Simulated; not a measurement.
## Geometry relaxation of Sn2CO3 (part 1 of 2)

- system: Sn2CO3 (slab, 6 atoms in the cell)
- method: DFT PBE+D3(BJ), scalar-relativistic, plane waves, PAW, PAW set soft_1, no spin polarisation

The structure derives from an entry of the Crystallography Open Database. The input holds or restrains some coordinates. Forces given for the steps count only the free coordinates. Figures and captions count atoms from 1; the log counts them from 0 in places.

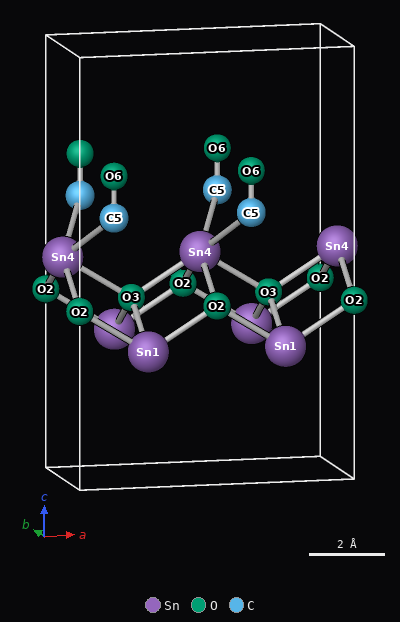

*The input geometry (ball-and-stick view of the 2 × 1 repeat of the cell, with the vacuum cut short, seen slightly off an axis; atoms are numbered from 1 in the order of the input). An atom can appear more than once, as a periodic image.*

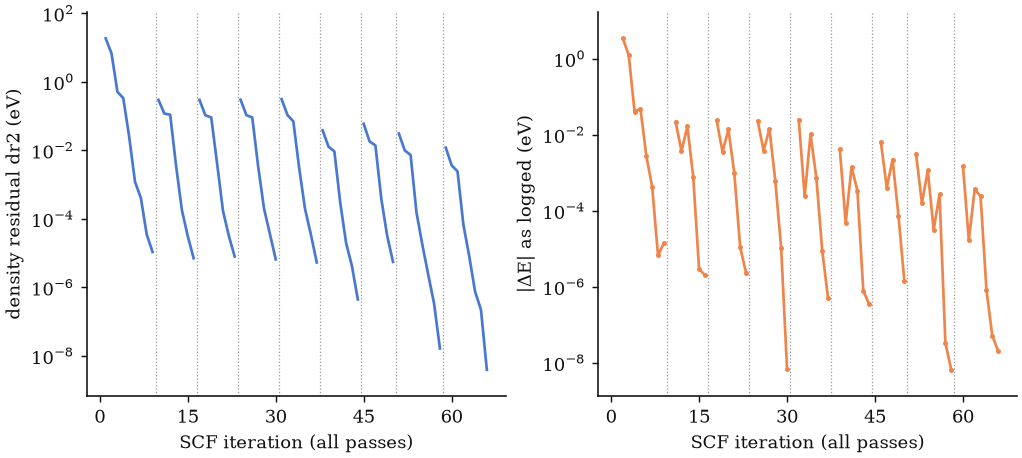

*Convergence of the self-consistent field: density residual dr2 and size of the energy change against the SCF iteration. The dotted lines part the SCF passes of the relaxation: geometry steps, rejected trials and re-solves on a re-selected basis.*

The 9 passes take 6 to 9 iterations each, 66 in all.

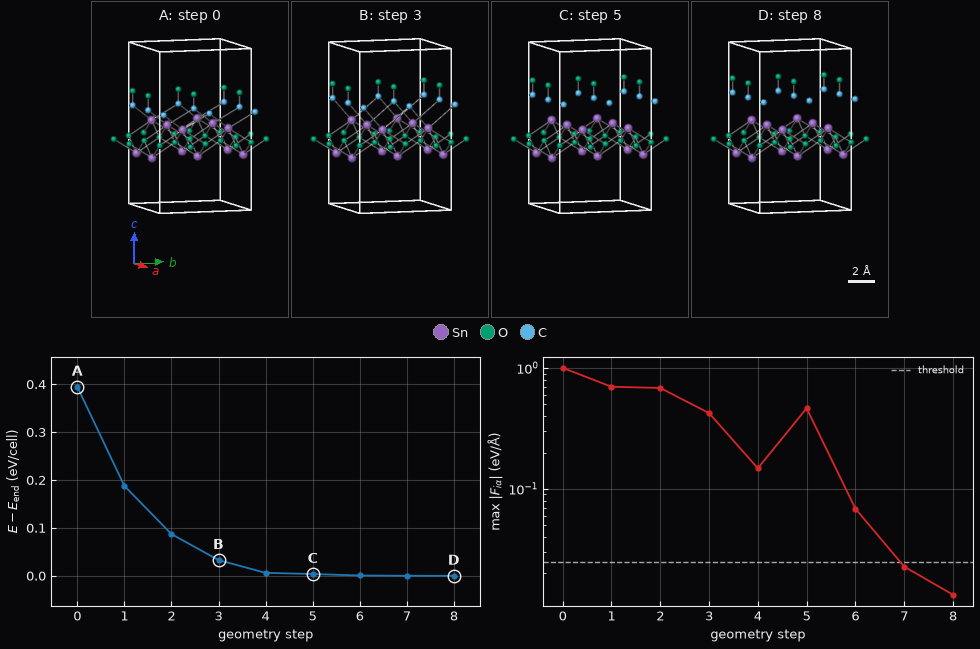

*Frames of the restrained relaxation (ball-and-stick view of the 2 × 2 repeat of the cell, with the vacuum cut short, with bonded neighbours outside it, seen slightly off an axis) above the curves, on which the letters mark them (the first geometry is step 0 here and step 1 in the log).*

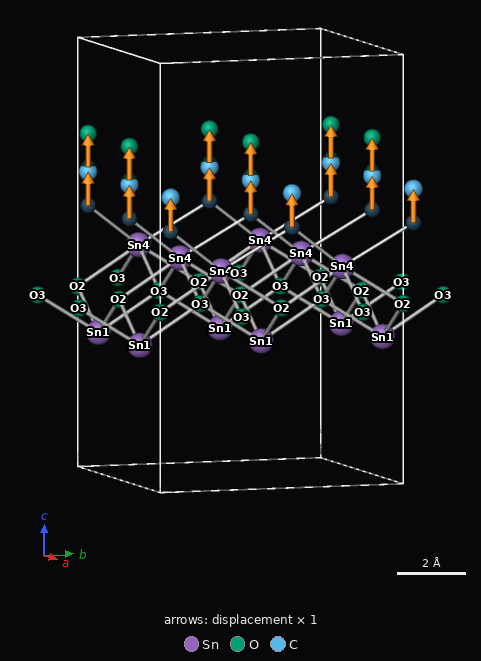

*Start (faint) and end (solid) with the displacements as orange arrows, at true length (ball-and-stick view of the 2 × 2 repeat of the cell, with the vacuum cut short, with bonded neighbours outside it, seen slightly off an axis).*

C5 moves most: 1.02 Å. By element the largest moves are C 1.02 Å, O 1.01 Å. Sn stays in place. The cell stays as it was. Distances before and after: Sn4–C5 2.521 → 3.182 Å, C5–O6 1.150 → 1.140 Å. After 8 geometry steps the energy has fallen by 0.395 eV per cell of the calculation. The largest force component goes from 1 to 0.013 eV/Å. (Atoms are counted from 1 in the order of the input.)

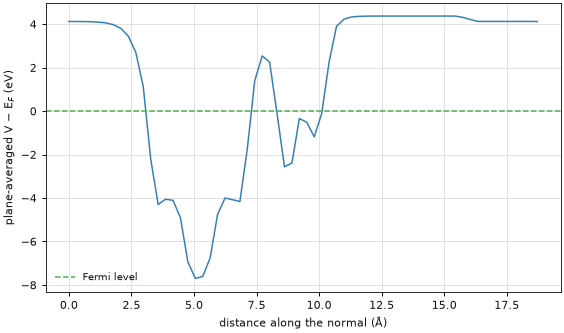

*Plane average of the electrostatic potential energy of an electron across the cell, from the Fermi level.*

The vacuum level lies 4.37 eV above the Fermi level on the upper side and 4.12 eV on the lower.

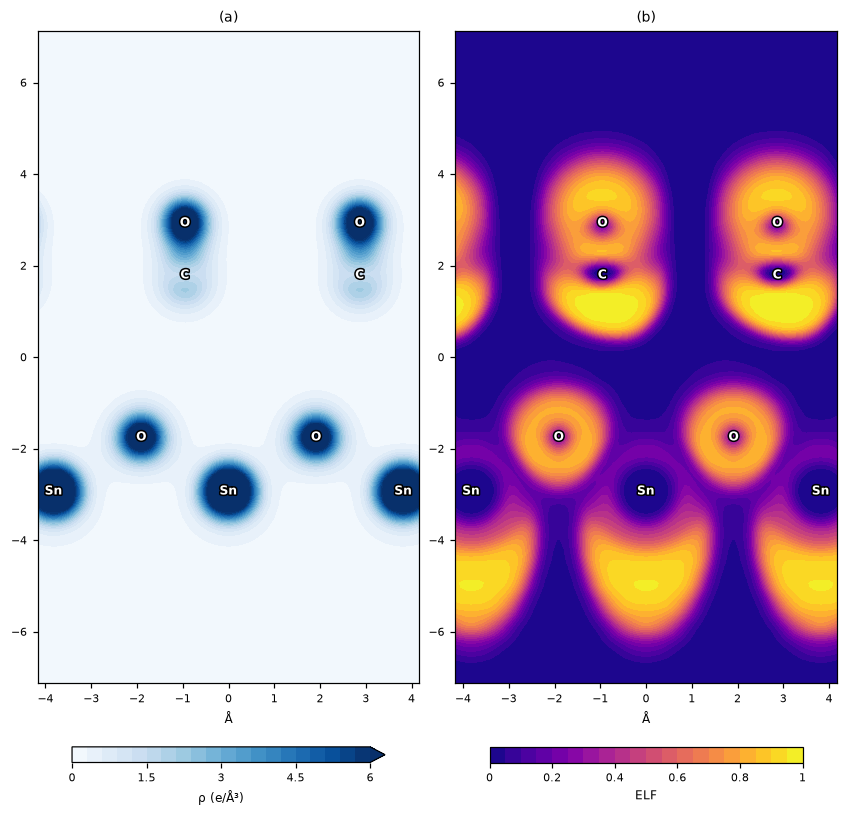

*(a) valence electron density; (b) electron localisation function on the (010) plane of the calculation cell, a cut from vacuum to vacuum.*

C–O (1.14 Å): ρ is about 4 e/Å³ halfway; the ELF peaks at about 0.85 between the atoms (inside overlapping PAW spheres, so only a guide) (a multiple bond by its length, whose ELF region spreads away from the axis). Sn–O (2.25 Å): the density is about 0.44 e/Å³ at the midpoint; the ELF is about 0.20 at the midpoint. The density dies away to nearly zero in the vacuum. Core electrons are frozen (PAW), so the fields are smoothed inside the atomic spheres.

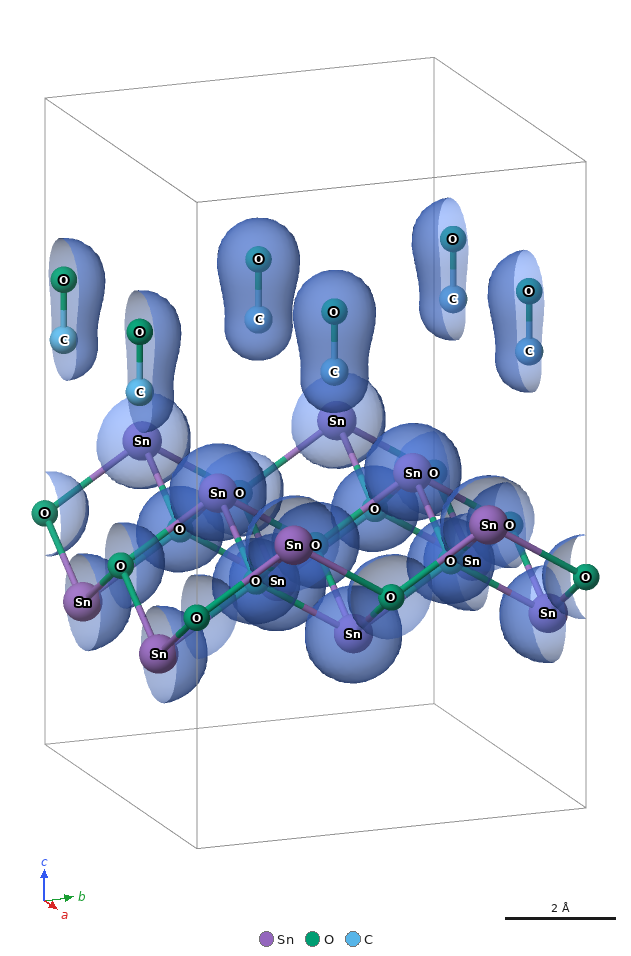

*Isosurface of the valence charge density (pseudo) at 0.8 e/Å³ (blue), seen slightly off an axis. Sticks mark near contacts.*

At this value the density breaks into separate islands; it holds about 70 % of the electrons treated as valence (semicore included). It is pinched off along the Sn–O (2.25 Å) contacts. On the grid the lowest density along these lines, outside the cores, is 3.7 e/Å³ (C–O, 1.14 Å) and 0.44 e/Å³ (Sn–O, 2.25 Å).

The input and output of the run follow.

The input
```yaml
crystal:
  lattice:
    - [3.8201708766, 0.0, 0.0]
    - [0.0, 3.8201708766, 0.0]
    - [0.0, 0.0, 19.0130360333]
  atoms:
    - { symbol: Sn, position: [0.5, 0.0, 0.2103819712] }
    - { symbol: O, position: [0.0, 0.0, 0.2725244936] }
    - { symbol: O, position: [0.5, 0.5, 0.2725244936] }
    - { symbol: Sn, position: [0.0, 0.5, 0.3346670159] }
    - { symbol: C, position: [0.25, 1.0, 0.4051449763] }
    - { symbol: O, position: [0.25, 1.0, 0.465629793] }
basis:
  ecutwfc: 420
kpoints:
  mp_grid: { grid: [7, 7, 1] }
hamiltonian:
  xc: pbe
  pseudopotentials: { kind: paw, paw: { folder: soft_1 } }
  dispersion: d3bj
scf:
  occupations: { method: gaussian, width: 0.05 }
output:
  forces: true
  eigenvalues: true
  write_density: true
  write_potential: true
  elf: true
  volumetric_format: npy
relax:
  adjacent_minimum: "off"
  f_tol: 0.025
  max_steps: 16
  constraints: [{ sites: [0, 1, 2, 3] }, { sites: [4, 5], fix: xy }]
efield:
  axis: 3
  dipole_correction: true
  ramp_width: 0.04
```

Run as:
```bash
dft run input.yaml --threads 1 --pin off --max-ram 3072MiB --backend cpu --events-out ev --progress --plain --runs-dir out
```

Output
```
Engine: dft, aarch64-unknown-linux-gnu
Pseudopotentials: kind: paw
Pseudopotential: Sn, paw, valence charge 14, recommended cutoff 420 eV (normal), [file]
Pseudopotential: O, paw, valence charge 6, recommended cutoff 420 eV (normal), [file]
Pseudopotential: C, paw, valence charge 4, recommended cutoff 420 eV (normal), [file]
Functional definition: PBE
  parameter kappa = 0.804
  parameter beta = 0.06672455060314922
  exchange = pbe_x(kappa = kappa, mu = beta*pi^2/3)
  correlation = pbe_c(beta = beta)
Crystal: 6 atoms, lattice volume = 277.471 Å³
Basis set: ecut = 420 eV, 5415 PW (Γ), exchange–correlation on 54×54×256 points (8 copies of the dense FFT grid, shifted against one another)
Bands: 31, of which v1, the nominal top of the filled ones, is band 25 counted from 1 (24 counted from 0)
Symmetry: 2 space group operations
Space group: Pm (ITA 6), of the structure as read, at distance tolerance 6.5e-5 Å
k-points: 16 of 49 (time reversal used)
Non-local potential: Sn, projectors of the file, l = 0: 2, l = 1: 2, l = 2: 2, l = 3: 1
Non-local potential: O, projectors of the file, l = 0: 2, l = 1: 2, l = 2: 1
Non-local potential: C, projectors of the file, l = 0: 2, l = 1: 2, l = 2: 1
PAW form: soft (Blöchl's): semilocal exchange-correlation on the pseudo side does not see the compensation charge
PAW one-centre angular grid: Sn, 590 points (default); XC on 64 Gauss nodes
PAW one-centre angular grid: O, 110 points (default); XC on 64 Gauss nodes
PAW one-centre angular grid: C, 110 points (default); XC on 64 Gauss nodes
Initial density: superposition of atomic densities (neutral atoms: chi_scale 0, normalization atom)
Initial wavefunctions: pseudopotential atomic-orbital guess
Functional: x = pbe(κ = 0.804, μ = 0.2195149727645171), c = pbe(β = 0.06672455060314922)
SCF iter   1: F=—  HF=-14005.077643 eV  |F-HF|=—  |Δ(HF+E_count)|=         —  Δρ=7.79e-2  dr2=1.83e1  ethr=3.10e-3  p=-0.000 e·Å  D=-2.69e-6 V/Å  ΔV_dip=0.00 eV  dr2_dipole=4.06e-2  V_vac-E_F(+/−)=6.29/6.29 eV  ⟨swp⟩=7.6  Hψ=2574  notcnv=0
efield: sawtooth ramp at fractional position 0.8180 (placed from the atoms, in the widest stretch of the axis that holds none; the zero of the levels goes with the place), width 0.0400; the density the first Hamiltonian is built on has a dipole p = -0.000 e·Å; the dipole correction subtracts the counter field D = -2.69e-6 V/Å, which shifts the + side's vacuum level by +0.00 eV against the − side's; the planar-averaged density in the ramp window peaks in size at 2.0e-6 e/Å³
preconditioner: auto → Resta (q_TF=auto, 2.050 Å⁻¹)  ε∞=1.8  [insulator: Δε(μ)=1.116 eV  Ē_g=16.822 eV  σ=0.050 eV  W_gap=1.00  n_scr=40 (ndim 8)  ℏωp=15.4 eV  f_vac=0.601  D(μ)=0.00/eV (n_scr^D=0)  ε∞_Penn≈1.8  vacuum switching on, ρ_ref=2.1e-2 e/Å³]
SCF iter   2: F=—  HF=-14001.685175 eV  |F-HF|=—  |Δ(HF+E_count)|=    3.39e0  Δρ=5.58e-2  dr2=6.62e0  ethr=3.10e-3  p=-0.130 e·Å  D=-8.50e-2 V/Å  ΔV_dip=1.62 eV  dr2_dipole=2.10e-2  V_vac-E_F(+/−)=5.05/3.43 eV  ⟨swp⟩=4.0  Hψ=1336  notcnv=0  defer=28
SCF iter   3: F=—  HF=-14000.459254 eV  |F-HF|=—  |Δ(HF+E_count)|=    1.23e0  Δρ=1.41e-2  dr2=5.06e-1  ethr=3.10e-3  p=-0.071 e·Å  D=-4.61e-2 V/Å  ΔV_dip=0.88 eV  dr2_dipole=6.90e-3  V_vac-E_F(+/−)=5.35/4.47 eV  ⟨swp⟩=3.1  Hψ=973  notcnv=0  defer=24
SCF iter   4: F=—  HF=-14000.419230 eV  |F-HF|=—  |Δ(HF+E_count)|=   4.00e-2  Δρ=9.44e-3  dr2=3.29e-1  ethr=1.01e-3  p=0.004 e·Å  D=2.70e-3 V/Å  ΔV_dip=-0.05 eV  dr2_dipole=5.35e-2  V_vac-E_F(+/−)=4.55/4.61 eV  ⟨swp⟩=2.6  Hψ=829  notcnv=0  defer=24
SCF iter   5: F=—  HF=-14000.371500 eV  |F-HF|=—  |Δ(HF+E_count)|=   4.77e-2  Δρ=3.65e-3  dr2=2.50e-2  ethr=6.59e-4  p=-0.063 e·Å  D=-4.08e-2 V/Å  ΔV_dip=0.78 eV  dr2_dipole=2.10e-3  V_vac-E_F(+/−)=4.95/4.17 eV  ⟨swp⟩=2.4  Hψ=1095  notcnv=0  defer=24
SCF iter   6: F=—  HF=-14000.368739 eV  |F-HF|=—  |Δ(HF+E_count)|=   2.76e-3  Δρ=7.84e-4  dr2=1.19e-3  ethr=4.99e-5  p=-0.054 e·Å  D=-3.52e-2 V/Å  ΔV_dip=0.67 eV  dr2_dipole=4.39e-5  V_vac-E_F(+/−)=4.92/4.25 eV  ⟨swp⟩=2.1  Hψ=1033  notcnv=0  defer=23
SCF iter   7: F=—  HF=-14000.369157 eV  |F-HF|=—  |Δ(HF+E_count)|=   4.19e-4  Δρ=3.67e-4  dr2=4.02e-4  ethr=2.37e-6  p=-0.050 e·Å  D=-3.29e-2 V/Å  ΔV_dip=0.63 eV  dr2_dipole=1.54e-5  V_vac-E_F(+/−)=4.92/4.29 eV  ⟨swp⟩=2.1  Hψ=642  notcnv=0  defer=23
SCF iter   8: F=—  HF=-14000.369151 eV  |F-HF|=—  |Δ(HF+E_count)|=   6.60e-6  Δρ=1.22e-4  dr2=3.46e-5  ethr=8.03e-7  p=-0.052 e·Å  D=-3.39e-2 V/Å  ΔV_dip=0.64 eV  dr2_dipole=3.35e-9  V_vac-E_F(+/−)=4.92/4.28 eV  ⟨swp⟩=2.0  Hψ=648  notcnv=0  defer=23
SCF iter   9: F=-14000.369159 eV  HF=-14000.369165 eV  |F-HF|=5.82e-6  |Δ(HF+E_count)|=   1.39e-5  Δρ=6.15e-5  dr2=1.06e-5  ethr=3.12e-8  p=-0.052 e·Å  D=-3.40e-2 V/Å  ΔV_dip=0.65 eV  dr2_dipole=3.77e-7  V_vac-E_F(+/−)=4.92/4.28 eV  ⟨swp⟩=23.1  Hψ=5979  notcnv=0
SCF 1 converged in 9 iterations: F = -14000.369159 eV  dr2 = 1.06e-5
  greatest PAW one-centre occupation: 0.993 electrons in one spin orbital (limit 2), on the Sn atom at site 0 (counted from 0), in its partial waves of l = 2
relax step   1: F+E_penalty+E_count = -14000.36915872 eV  Δ(F+E_penalty+E_count) = +0.000e0 eV  max|allowed force component| = 1.003e0 eV/Å  Δτ_max = 0.0000 Å  (9 SCF iters, dr2 threshold 1.56e-5 eV, accepted)
Initial density: handed on by an earlier stage of this run
Initial wavefunctions: those handed on with the density
iter 1 solved again at ethr=5.74e-4 eV; its pass at ethr=3.10e-3 eV (dr2=2.87e-1 eV) is discarded
SCF iter   1: F=—  HF=-14000.611133 eV  |F-HF|=—  |Δ(HF+E_count)|=         —  Δρ=1.90e-2  dr2=2.93e-1  ethr=5.74e-4  p=-0.052 e·Å  D=-3.40e-2 V/Å  ΔV_dip=0.65 eV  dr2_dipole=1.38e-3  V_vac-E_F(+/−)=4.84/4.19 eV  ⟨swp⟩=1.6  Hψ=2243  notcnv=0  defer=21
efield: sawtooth ramp at fractional position 0.8180 (handed on by an earlier solve), width 0.0400; the density the first Hamiltonian is built on has a dipole p = -0.052 e·Å; the dipole correction subtracts the counter field D = -3.40e-2 V/Å, which shifts the + side's vacuum level by +0.65 eV against the − side's; the planar-averaged density in the ramp window peaks in size at 2.9e-6 e/Å³
preconditioner: auto → Resta (q_TF=auto, 2.050 Å⁻¹)  ε∞=1.9  [insulator: Δε(μ)=1.026 eV  Ē_g=16.838 eV  σ=0.050 eV  W_gap=1.00  n_scr=40 (ndim 8)  ℏωp=15.8 eV  f_vac=0.612  D(μ)=0.00/eV (n_scr^D=0)  ε∞_Penn≈1.9  vacuum switching on, ρ_ref=2.1e-2 e/Å³]
SCF iter   2: F=—  HF=-14000.589629 eV  |F-HF|=—  |Δ(HF+E_count)|=   2.15e-2  Δρ=1.05e-2  dr2=1.17e-1  ethr=5.74e-4  p=-0.074 e·Å  D=-4.80e-2 V/Å  ΔV_dip=0.91 eV  dr2_dipole=4.20e-3  V_vac-E_F(+/−)=5.09/4.17 eV  ⟨swp⟩=2.0  Hψ=943  notcnv=0  defer=21
SCF iter   3: F=—  HF=-14000.593290 eV  |F-HF|=—  |Δ(HF+E_count)|=   3.66e-3  Δρ=6.72e-3  dr2=1.08e-1  ethr=2.34e-4  p=-0.035 e·Å  D=-2.31e-2 V/Å  ΔV_dip=0.44 eV  dr2_dipole=9.75e-3  V_vac-E_F(+/−)=4.73/4.29 eV  ⟨swp⟩=2.7  Hψ=1108  notcnv=0  defer=23
SCF iter   4: F=—  HF=-14000.576930 eV  |F-HF|=—  |Δ(HF+E_count)|=   1.64e-2  Δρ=9.83e-4  dr2=3.56e-3  ethr=2.15e-4  p=-0.065 e·Å  D=-4.21e-2 V/Å  ΔV_dip=0.80 eV  dr2_dipole=6.45e-4  V_vac-E_F(+/−)=4.95/4.15 eV  ⟨swp⟩=2.1  Hψ=945  notcnv=0  defer=23
SCF iter   5: F=—  HF=-14000.576148 eV  |F-HF|=—  |Δ(HF+E_count)|=   7.82e-4  Δρ=3.41e-4  dr2=1.76e-4  ethr=7.13e-6  p=-0.057 e·Å  D=-3.74e-2 V/Å  ΔV_dip=0.71 eV  dr2_dipole=8.25e-7  V_vac-E_F(+/−)=4.91/4.20 eV  ⟨swp⟩=2.2  Hψ=719  notcnv=0  defer=23
SCF iter   6: F=—  HF=-14000.576151 eV  |F-HF|=—  |Δ(HF+E_count)|=   2.86e-6  Δρ=1.39e-4  dr2=3.09e-5  ethr=1.26e-7  p=-0.057 e·Å  D=-3.72e-2 V/Å  ΔV_dip=0.71 eV  dr2_dipole=8.38e-7  V_vac-E_F(+/−)=4.91/4.20 eV  ⟨swp⟩=19.6  Hψ=5340  notcnv=0
SCF iter   7: F=-14000.576149 eV  HF=-14000.576153 eV  |F-HF|=3.78e-6  |Δ(HF+E_count)|=   2.02e-6  Δρ=5.74e-5  dr2=6.95e-6  ethr=6.19e-8  p=-0.057 e·Å  D=-3.74e-2 V/Å  ΔV_dip=0.71 eV  dr2_dipole=3.59e-7  V_vac-E_F(+/−)=4.91/4.20 eV  ⟨swp⟩=15.8  Hψ=5285  notcnv=0
SCF 2 converged in 7 iterations: F = -14000.576149 eV  dr2 = 6.95e-6
[... from here on the iterations of each SCF are left out, up to the last one ...]
relax step   2: F+E_penalty+E_count = -14000.57614910 eV  Δ(F+E_penalty+E_count) = -2.070e-1 eV  max|allowed force component| = 6.996e-1 eV/Å  Δτ_max = 0.1955 Å  (7 SCF iters, dr2 threshold 6.28e-5 eV, accepted)
efield: sawtooth ramp at fractional position 0.8180 (handed on by an earlier solve), width 0.0400; the density the first Hamiltonian is built on has a dipole p = -0.057 e·Å; the dipole correction subtracts the counter field D = -3.74e-2 V/Å, which shifts the + side's vacuum level by +0.71 eV against the − side's; the planar-averaged density in the ramp window peaks in size at 2.8e-6 e/Å³
preconditioner: auto → Resta (q_TF=auto, 2.050 Å⁻¹)  ε∞=1.9  [insulator: Δε(μ)=1.208 eV  Ē_g=16.821 eV  σ=0.050 eV  W_gap=1.00  n_scr=40 (ndim 8)  ℏωp=15.8 eV  f_vac=0.604  D(μ)=0.00/eV (n_scr^D=0)  ε∞_Penn≈1.9  vacuum switching on, ρ_ref=2.1e-2 e/Å³]
SCF 3 converged in 7 iterations: F = -14000.676794 eV  dr2 = 7.82e-6
```

Time and hardware: the PBE+D3(BJ) relaxation behind this (6 atoms in its input) needed 4.6 min on one thread of Arm Neoverse N1, with a peak memory of 0.46 GiB. The host was shared with other jobs. The program was a development build.
